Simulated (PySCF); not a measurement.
# C4H4 (1-buten-3-yne): BHLYP/cc-pVDZ

What is the energy change on altering one bond length of C4H4 (1-buten-3-yne) at BHLYP/cc-pVDZ? The job is set up through a Python script.

The calculation is run with PySCF 2.14.0.

1 further run of the same task is left out (set aside as unsound or not needed).

**What was measured.**

From NIST CCCBDB, for the gas: dipole moment 0.22 D.

The results are compared with them further down.

### 1 Starting point

C4H4: 8 atoms, total charge 0, spin state singlet. SMILES: `C#CC=C`. The coordinates come from a PBE0-D4/def2-TZVP relaxation.

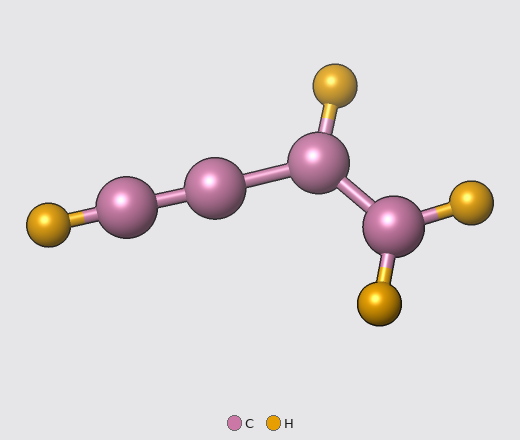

The structure, seen from a chosen angle (carbon pink, hydrogen amber).

### 2 A single-point energy at BHLYP/cc-pVDZ

job.py reads:

```python
# C#CC=C
from pyscf import gto, dft

mol = gto.Mole()
mol.atom = [
    ('C', (-1.091410, 1.580200, -0.894340)),
    ('C', (-0.344360, 0.836000, -0.315100)),
    ('C', (0.557310, -0.009980, 0.378930)),
    ('C', (0.447630, -1.336260, 0.433930)),
    ('H', (-1.757270, 2.231190, -1.409380)),
    ('H', (1.379720, 0.485740, 0.888310)),
    ('H', (1.169620, -1.929270, 0.981270)),
    ('H', (-0.361240, -1.857610, -0.063610)),
]
mol.max_memory = 1860
mol.basis = 'cc-pvdz'
mol.verbose = 3
mol.build()

mf = dft.RKS(mol, xc='bhandhlyp')
mf.conv_tol = 1e-10
mf.grids.level = 5
mf.kernel()
if not mf.converged:
    mf = mf.newton().run(mf.mo_coeff, mf.mo_occ)

e_tot = mf.e_tot
print('E = %.10f Eh' % e_tot)
```

Command:

```
$ OMP_NUM_THREADS=1 python job.py
```

Log:

```text
converged SCF energy = -154.641731559268
E = -154.6417315593 Eh
```

It took 14 s on 1 thread of Arm Neoverse V2, shared host; peak memory 0.38 GiB.

### 3 The distorted shape at the same level

job.py reads:

```python
from pyscf import gto, dft

mol = gto.Mole()
mol.atom = '''
C     -1.873696     2.801589    -1.544044
C     -0.461976     1.395255    -0.449439
C      1.241934    -0.203416     0.862087
C      1.034669    -2.709722     0.966022
H     -3.320759     4.216338    -2.663342
H      2.796063     0.733359     1.824676
H      2.399032    -3.830348     2.000345
H     -0.493874    -3.694930     0.025808
'''
mol.max_memory = 1860
mol.unit = 'bohr'
mol.basis = 'cc-pvdz'
mol.verbose = 4
mol.build()

myscf = dft.RKS(mol, xc='bhandhlyp')
myscf.grids.level = 5
myscf.conv_tol = 1e-10
myscf.kernel()
if not myscf.converged:
    myscf = myscf.newton().run(myscf.mo_coeff, myscf.mo_occ)

e_tot = myscf.e_tot
print(f'total energy: {e_tot:.8f} hartree')
```

Command:

```
$ OMP_NUM_THREADS=1 python job.py
```

Log:

```text
PySCF version 2.14.0

[INPUT] num. atoms = 8
[INPUT] num. electrons = 28
[INPUT] charge = 0
[INPUT] spin (= nelec alpha-beta = 2S) = 0
[INPUT] symmetry False subgroup None
[INPUT] Mole.unit = bohr
[INPUT] Symbol           X                Y                Z      unit          X                Y                Z       unit  Magmom
[INPUT]  1 C     -0.991517223392   1.482537053164  -0.817072897458 AA   -1.873696000000   2.801589000000  -1.544044000000 Bohr   0.0
[INPUT]  2 C     -0.244467171192   0.738337149422  -0.237832876499 AA   -0.461976000000   1.395255000000  -0.449439000000 Bohr   0.0
[INPUT]  3 C      0.657203170267  -0.107643111537   0.456196794230 AA    1.241934000000  -0.203416000000   0.862087000000 Bohr   0.0
[INPUT]  4 C      0.547523255645  -1.433923130329   0.511196827647 AA    1.034669000000  -2.709722000000   0.966022000000 Bohr   0.0
[INPUT]  5 H     -1.757269985757   2.231189983136  -1.409379891286 AA   -3.320759000000   4.216338000000  -2.663342000000 Bohr   0.0
[INPUT]  6 H      1.479612819897   0.388076870223   0.965576956513 AA    2.796063000000   0.733359000000   1.824676000000 Bohr   0.0
[INPUT]  7 H      1.269513062668  -2.026932871493   1.058536987978 AA    2.399032000000  -3.830348000000   2.000345000000 Bohr   0.0
[INPUT]  8 H     -0.261346865866  -1.955272751945   0.013657005459 AA   -0.493874000000  -3.694930000000   0.025808000000 Bohr   0.0

nuclear repulsion = 89.8998158858922
number of shells = 32
number of NR pGTOs = 132
number of NR cGTOs = 76
basis = cc-pvdz
ecp = {}

******** <class 'pyscf.dft.rks.RKS'> ********
method = RKS
initial guess = minao
damping factor = 0
level_shift factor = 0
DIIS = <class 'pyscf.scf.diis.CDIIS'>
diis_start_cycle = 1
diis_space = 8
diis_damp = 0
SCF conv_tol = 1e-10
SCF conv_tol_grad = None
SCF max_cycles = 50
direct_scf = True
direct_scf_tol = 1e-13
XC library pyscf.dft.libxc version 7.0.0
    S. Lehtola, C. Steigemann, M. J.T. Oliveira, and M. A.L. Marques.,  SoftwareX 7, 1–5 (2018)
XC functionals = bhandhlyp
    Defined through Gaussian implementation.
radial grids:
    Treutler-Ahlrichs [JCP 102, 346 (1995); DOI:10.1063/1.469408] (M4) radial grids

becke partition: Becke, JCP 88, 2547 (1988); DOI:10.1063/1.454033
pruning grids: <function nwchem_prune>
grids dens level: 5
symmetrized grids: False
atomic radii adjust function: <function treutler_atomic_radii_adjust>
small_rho_cutoff = 0
Set gradient conv threshold to 1e-05
Initial guess from minao.
tot grids = 266072
init E= -155.125025542916
  HOMO = -0.281495649205868  LUMO = -0.0697666900488669  gap/eV = 5.76144
cycle= 1 E= -154.604216269105  delta_E= 0.521  |g|= 0.258  |ddm|= 3.03
  HOMO = -0.262418217626082  LUMO = 0.0342743383206328  gap/eV = 8.07342
cycle= 2 E= -154.621664349821  delta_E= -0.0174  |g|= 0.134  |ddm|= 0.444
  HOMO = -0.294854073049101  LUMO = 0.0115155499400283  gap/eV = 8.33674
cycle= 3 E= -154.626386856362  delta_E= -0.00472  |g|= 0.0476  |ddm|= 0.166
  HOMO = -0.291846706202664  LUMO = 0.0159051196637443  gap/eV = 8.37435
cycle= 4 E= -154.626769600352  delta_E= -0.000383  |g|= 0.0296  |ddm|= 0.0535
  HOMO = -0.290462374941688  LUMO = 0.0164774740160927  gap/eV = 8.35226
cycle= 5 E= -154.626988388814  delta_E= -0.000219  |g|= 0.00434  |ddm|= 0.031
  HOMO = -0.290306389394694  LUMO = 0.0167758948718455  gap/eV = 8.35613
cycle= 6 E= -154.626993079859  delta_E= -4.69e-06  |g|= 0.00135  |ddm|= 0.00447
  HOMO = -0.290445367200054  LUMO = 0.0166842418474524  gap/eV = 8.35742
cycle= 7 E= -154.626993590062  delta_E= -5.1e-07  |g|= 0.000353  |ddm|= 0.0014
  HOMO = -0.290450836549656  LUMO = 0.0166748908213603  gap/eV = 8.35732
cycle= 8 E= -154.626993627974  delta_E= -3.79e-08  |g|= 0.000102  |ddm|= 0.00044
  HOMO = -0.290442269350182  LUMO = 0.0166929529035218  gap/eV = 8.35758
cycle= 9 E= -154.626993633427  delta_E= -5.45e-09  |g|= 2.95e-05  |ddm|= 0.000155
  HOMO = -0.290444369895121  LUMO = 0.0166919685403322  gap/eV = 8.35761
cycle= 10 E= -154.626993634179  delta_E= -7.52e-10  |g|= 7.44e-06  |ddm|= 6.96e-05
  HOMO = -0.290444718442479  LUMO = 0.016691620573241  gap/eV = 8.35761
cycle= 11 E= -154.626993634248  delta_E= -6.95e-11  |g|= 2.18e-06  |ddm|= 2.16e-05
  HOMO = -0.290444666258547  LUMO = 0.0166915455774959  gap/eV = 8.35760
Extra cycle  E= -154.626993634253  delta_E= -5.29e-12  |g|= 1.06e-06  |ddm|= 4.92e-06
converged SCF energy = -154.626993634253
total energy: -154.62699363 hartree
```

It took 14 s on 1 thread of Arm Neoverse V2, shared host; peak memory 0.38 GiB.

### 4 Outcome

At BHLYP/cc-pVDZ:

```
                                                         quantity          value
                                        first shape: total energy  -154.64173 Eh
                                       first shape: dipole moment         0.42 D
                                         first shape: HOMO energy       -7.93 eV
                                         first shape: LUMO energy        0.41 eV
                                       first shape: HOMO–LUMO gap        8.35 eV
                                    distorted shape: total energy  -154.62699 Eh
                                   distorted shape: dipole moment         0.23 D
                                     distorted shape: HOMO energy       -7.90 eV
                                     distorted shape: LUMO energy        0.45 eV
                                   distorted shape: HOMO–LUMO gap        8.36 eV
energy change with the C1–H5 bond stretched from 1.064 to 1.224 Å       0.401 eV
```

In words: With the C1–H5 bond stretched from 1.064 to 1.224 Å the energy rises by 0.40 eV (9.2 kcal/mol). The first shape isn't relaxed at this level, so the change isn't measured from a minimum. Mulliken charges (first shape) run from -0.39 on C1 to +0.39 on C2; they depend strongly on the basis. Experiment gives 0.22 D for the dipole moment (NIST CCCBDB), so the computed value is 0.20 D (89 %) too high.
